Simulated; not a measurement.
**Field-gradient calculation of SiO2**

The run: field-gradient calculation of SiO2 (6 atoms in the cell). Method and program: DFT, PBE, plane waves, PAW, no spin polarisation.

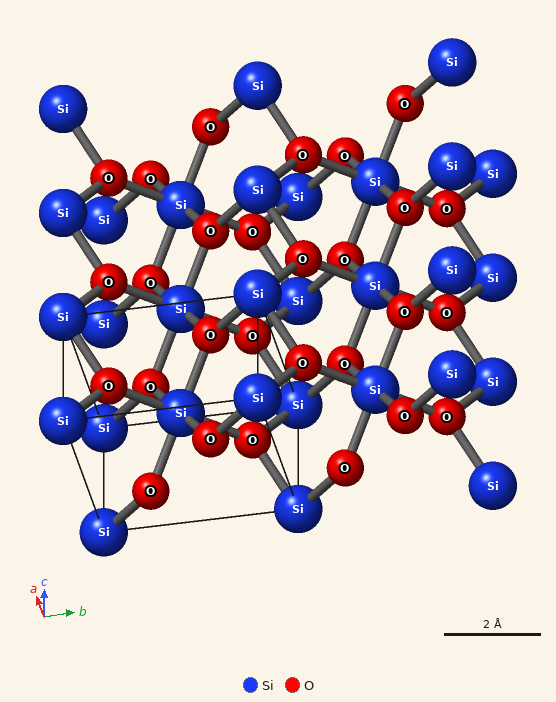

The structure as given in the input (ball-and-stick view of the cell of the calculation, repeated 1 × 2 × 3, seen at an oblique angle).

## Input file
```yaml
crystal:
  lattice:
    - [4.1773, 0.0, 0.0]
    - [0.0, 4.1773, 0.0]
    - [0.0, 0.0, 2.6652]
  atoms:
    - { symbol: Si, position: [0.0, 0.0, 0.0] }
    - { symbol: Si, position: [0.5, 0.5, 0.5] }
    - { symbol: O, position: [0.3054889235, 0.3054889235, 0.0] }
    - { symbol: O, position: [0.1945110765, 0.8054889235, 0.5] }
    - { symbol: O, position: [0.6945110765, 0.6945110765, 0.0] }
    - { symbol: O, position: [0.8054889235, 0.1945110765, 0.5] }
kpoints:
  mp_grid: { grid: [5, 5, 7] }
scf:
  occupations: { method: fermi_dirac, width: 0.02 }
  mixing: { preconditioner: none, algorithm: anderson, beta: 0.2, ndim: 8 }
hamiltonian:
  xc: pbe
  pseudopotentials: { kind: paw, frozen_core: stored }
output:
  forces: true
  stress: true
  populations: true
  efg: { quadrupole_moments_barn: { O: -0.02558 } }
accuracy: low
```

Hardware: 1 thread of AMD EPYC (Zen 4), 64 GiB of memory available, shared host.

Command:
```bash
dft run input.yaml --threads 1 --pin off --max-ram 3072MiB --backend cpu --events-out ev --progress --plain --runs-dir out
```

## Output
```
Engine: dft, x86_64-unknown-linux-gnu
Pseudopotentials: kind: paw
Pseudopotential: Si, paw, valence charge 4, recommended cutoff 420 eV (normal), Si.paw
Pseudopotential: O, paw, valence charge 6, recommended cutoff 420 eV (normal), O.paw
Functional definition: PBE
  parameter kappa = 0.804
  parameter beta = 0.06672455060314922
  exchange = pbe_x(kappa = kappa, mu = beta*pi^2/3)
  correlation = pbe_c(beta = beta)
Crystal: 6 atoms, lattice volume = 46.507 Å³
Basis set: ecut = 420 eV, 913 PW (Γ), exchange–correlation on 60×60×36 points (8 copies of the dense FFT grid, shifted against one another)
Bands: 22, of which v1, the nominal top of the filled ones, is band 16 counted from 1 (15 counted from 0)
Symmetry: 16 space group operations
Space group: P42/mnm (ITA 136), of the structure as read, at distance tolerance 3.6e-5 Å
k-points: 24 of 175
Non-local potential: Si, projectors of the file, l = 0: 2, l = 1: 2, l = 2: 2
Non-local potential: O, projectors of the file, l = 0: 2, l = 1: 2, l = 2: 1
PAW form: soft (Blöchl's): semilocal exchange-correlation on the pseudo side does not see the compensation charge
PAW one-centre angular grid: Si, 110 points (default); XC on 64 Gauss nodes
PAW one-centre angular grid: O, 110 points (default); XC on 64 Gauss nodes
Initial density: superposition of atomic densities (neutral atoms: chi_scale 0, normalization atom), corrected by the library's trained network
Initial wavefunctions: pseudopotential atomic-orbital guess
Functional: x = pbe(κ = 0.804, μ = 0.2195149727645171), c = pbe(β = 0.06672455060314922)
SCF iter   1: F=—  HF=-3546.960445 eV  |F-HF|=—  |Δ(HF+E_count)|=         —  Δρ=3.26e-3  dr2=1.84e-3  ethr=1.77e-3  ⟨swp⟩=6.3  Hψ=2902  notcnv=0
SCF iter   2: F=—  HF=-3546.960860 eV  |F-HF|=—  |Δ(HF+E_count)|=   4.16e-4  Δρ=2.34e-3  dr2=7.54e-4  ethr=5.76e-6  ⟨swp⟩=2.0  Hψ=1112  notcnv=0  defer=12  κ⁻¹=1.0e0(r=1)
SCF iter   3: F=—  HF=-3546.960990 eV  |F-HF|=—  |Δ(HF+E_count)|=   1.29e-4  Δρ=1.43e-3  dr2=2.35e-4  ethr=2.36e-6  ⟨swp⟩=1.9  Hψ=747  notcnv=0  defer=12  κ⁻¹=2.1e-2(r=2)
SCF iter   4: F=—  HF=-3546.961153 eV  |F-HF|=—  |Δ(HF+E_count)|=   1.63e-4  Δρ=4.29e-4  dr2=2.38e-5  ethr=7.35e-7  ⟨swp⟩=2.5  Hψ=873  notcnv=0  defer=12  κ⁻¹=1.9e-4(r=3)
SCF iter   5: F=—  HF=-3546.961065 eV  |F-HF|=—  |Δ(HF+E_count)|=   8.78e-5  Δρ=1.10e-4  dr2=3.42e-6  ethr=7.42e-8  ⟨swp⟩=2.0  Hψ=858  notcnv=0  defer=12  κ⁻¹=3.9e-6(r=4)
SCF iter   6: F=—  HF=-3546.961065 eV  |F-HF|=—  |Δ(HF+E_count)|=   8.26e-8  Δρ=2.83e-5  dr2=1.25e-7  ethr=1.07e-8  ⟨swp⟩=2.0  Hψ=772  notcnv=0  defer=12  κ⁻¹=9.1e-7(r=5)
SCF iter   7: F=—  HF=-3546.961065 eV  |F-HF|=—  |Δ(HF+E_count)|=   1.35e-7  Δρ=1.87e-5  dr2=1.16e-7  ethr=3.13e-10  ⟨swp⟩=8.1  Hψ=2229  notcnv=0  κ⁻¹=6.2e-7(r=6)
SCF iter   8: F=-3546.961065 eV  HF=-3546.961065 eV  |F-HF|=1.16e-10  |Δ(HF+E_count)|=   1.39e-8  Δρ=2.78e-6  dr2=1.16e-9  ethr=3.13e-10  ⟨swp⟩=3.0  Hψ=1972  notcnv=0
SCF 1 converged in 8 iterations: F = -3546.961065 eV  dr2 = 1.16e-9
  greatest PAW one-centre occupation: 0.861 electrons in one spin orbital (limit 2), on the O atom at site 5 (counted from 0), in its partial waves of l = 0
```

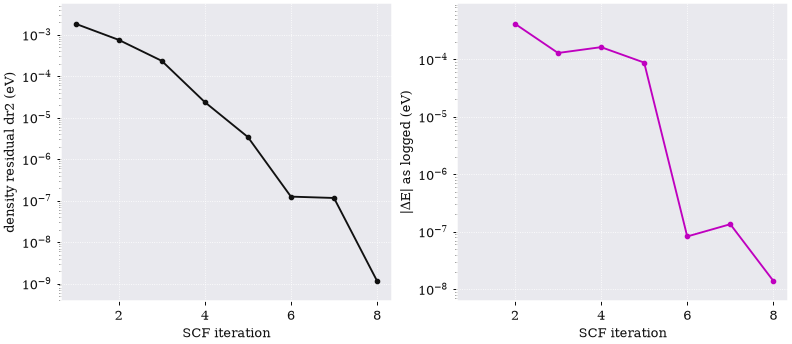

Convergence of the self-consistent field: density residual dr2 and size of the energy change against the SCF iteration. The residual falls at every step.

```
SCF converged after 8 iterations
Stability not checked: this state was not tested for a lower state beside it, because the mixer in use, unlike msr1, does not test its closes by its own steps (another_mixer; see scf.mixing.algorithm and scf.lower_state_search)
Free energy (F): -3546.961065 eV
Harris-Foulkes:  -3546.961065 eV  (|F-HF|=1.16e-10)
Internal energy: -3546.961065 eV  (E = F + TS)
E sigma→0 (E₀):  -3546.961065 eV
Fermi energy:    13.430455 eV
--- Per-component energies (eV) ---
  E_band       = 67.198163
  E_kinetic    = 816.301934
  E_local      = -1217.213418  (includes V_loc(G=0)·N_el)
  E_nonlocal   = 236.729427
  E_hartree    = 432.317480
  E_xc         = -412.496095
  E_vxc        = -480.353129  (∫ρ·V_xc dr)
  E_paw        = -1662.055198  (= ΣΔE_a)
  E_vpaw       = -152.911079  (= ΣTr[D̂ρ^β])
  E_aug_tail   = 0.010136  (compensation charges beyond the density's cutoff)
  E_ewald      = -1740.555332
  E_smearing   = -0.000000  (= −TS)
  E_closure    = -0.000000  (closes the sum)
  Σ components = -3546.961065   (vs F -3546.961065, Δ=0.00e0)
--- Forces (eV/Å), atoms counted from 1 ---
  atom   1  Si     0.00000000     0.00000000     0.00000000
  atom   2  Si    -0.00000000     0.00000000     0.00000000
  atom   3  O     -0.00016499    -0.00016499     0.00000000
  atom   4  O      0.00016499    -0.00016499    -0.00000000
  atom   5  O      0.00016499     0.00016499    -0.00000000
  atom   6  O     -0.00016499     0.00016499     0.00000000
  max |Σ_I F_I| component: 1.73e-18 eV/Å
--- Stress (GPa, compression-positive) ---
       10.402302       0.000000       0.000000
        0.000000      10.402302       0.000000
        0.000000       0.000000      12.160127
  P = ⅓ Tr σ = 10.9882 GPa (109.882 kbar)
--- PAW observables at the nuclei: V_zz in 10²¹ V/m², potentials from the cell's mean, atoms counted from 1 ---
  atom   1  Si V_zz =    +1.751815   η = 0.6453   by run symmetry: allowed
            electrostatic potential = -1360.984842 V   contact ρ = none
  atom   2  Si V_zz =    +1.751815   η = 0.6453   by run symmetry: allowed
            electrostatic potential = -1360.984842 V   contact ρ = none
  atom   3  O  V_zz =   -11.417547   η = 0.1745   by run symmetry: allowed   C_q = +7.0620 MHz
            electrostatic potential = -626.375084 V   contact ρ = none
  atom   4  O  V_zz =   -11.417547   η = 0.1745   by run symmetry: allowed   C_q = +7.0620 MHz
            electrostatic potential = -626.375084 V   contact ρ = none
  atom   5  O  V_zz =   -11.417547   η = 0.1745   by run symmetry: allowed   C_q = +7.0620 MHz
            electrostatic potential = -626.375084 V   contact ρ = none
  atom   6  O  V_zz =   -11.417547   η = 0.1745   by run symmetry: allowed   C_q = +7.0620 MHz
            electrostatic potential = -626.375084 V   contact ρ = none
--- Band table (eV; the first three rows and the last of 24) ---
  k-point 0: bands = ["-11.9583", "-8.3355", "-8.3355", "-8.0650", "-0.3026", "4.1711", "4.1711", "4.3508", "5.2382", "5.5278", "7.4935", "7.4935", "8.1342", "9.7309", "9.7309", "10.6200", "16.2409", "17.3699", "19.1551", "19.1551", "21.7426", "22.3066"]
  k-point 1: bands = ["-11.6871", "-8.1992", "-8.1992", "-8.0410", "-0.1987", "4.3974", "4.3974", "4.5400", "4.6481", "5.1305", "6.6216", "6.6216", "7.2355", "9.5306", "9.5306", "10.3696", "17.1394", "18.7516", "20.2863", "20.2863", "20.9332", "23.2871"]
  k-point 2: bands = ["-10.9203", "-8.1506", "-7.8673", "-7.8673", "0.0306", "3.6867", "3.6945", "4.9189", "4.9189", "5.1026", "5.1026", "5.5038", "5.9271", "8.9114", "8.9114", "9.5718", "18.3417", "20.8757", "21.0534", "22.4387", "22.4387", "24.5846"]
  k-point 23: bands = ["-9.0881", "-8.9536", "-7.8078", "-7.7879", "0.0572", "0.2683", "2.6863", "2.7693", "4.7829", "5.9606", "6.0165", "7.0740", "8.5809", "8.7193", "8.8712", "9.1515", "18.0300", "18.1228", "21.7957", "21.9528", "22.3283", "22.5161"]
--- Löwdin populations: 6 sites ---
  site symbol       q [e]
     0     Si      2.3620
     1     Si      2.3620
     2      O      6.7212
     3      O      6.7212
     4      O      6.7212
     5      O      6.7212
  spilling = 0.012219 (of n_electrons = 32.000000)
```

## File populations.tsv
```
# site	symbol	l	j	q
# orbitals = lowdin
# n_electrons = 32.000000
# spilling = 0.012219
0	Si	0_3S	-	0.727060
0	Si	1_3P	-	1.634958
1	Si	0_3S	-	0.727060
1	Si	1_3P	-	1.634958
2	O	0_2S	-	1.609177
2	O	1_2P	-	5.112064
3	O	0_2S	-	1.609177
3	O	1_2P	-	5.112064
4	O	0_2S	-	1.609177
4	O	1_2P	-	5.112064
5	O	0_2S	-	1.609177
5	O	1_2P	-	5.112064
```

## Key numbers

| quantity | value |
| --- | --- |
| outcome | converged |
| space group (tolerance 0.01 Å) | P4₂/mnm (136) |
| electrons treated | 32 |
| free energy | −3546.9611 eV |
| Fermi energy | 13.430 eV |
| gap on the k-point mesh | 5.62 eV |
| pressure | 10.99 GPa |
| field gradient V_zz (10²¹ V/m²) | Si 1.75, Si 1.75, O −11.42, O −11.42, O −11.42, O −11.42 |
| largest force (length of the vector), held atoms and coordinates included | under 0.001 eV/Å |
| wall time | 1.3 s |
| peak memory | 0.35 GiB |

## Remarks

Settings chosen away from the usual ones: scf.mixing.preconditioner = "none", scf.mixing.algorithm = "anderson", scf.mixing.beta = 0.2, scf.mixing.ndim = 8, accuracy = "low". These settings are looser than, or depart from, a standard set-up, so the numbers are not reference values for this system. The input asks for low accuracy.
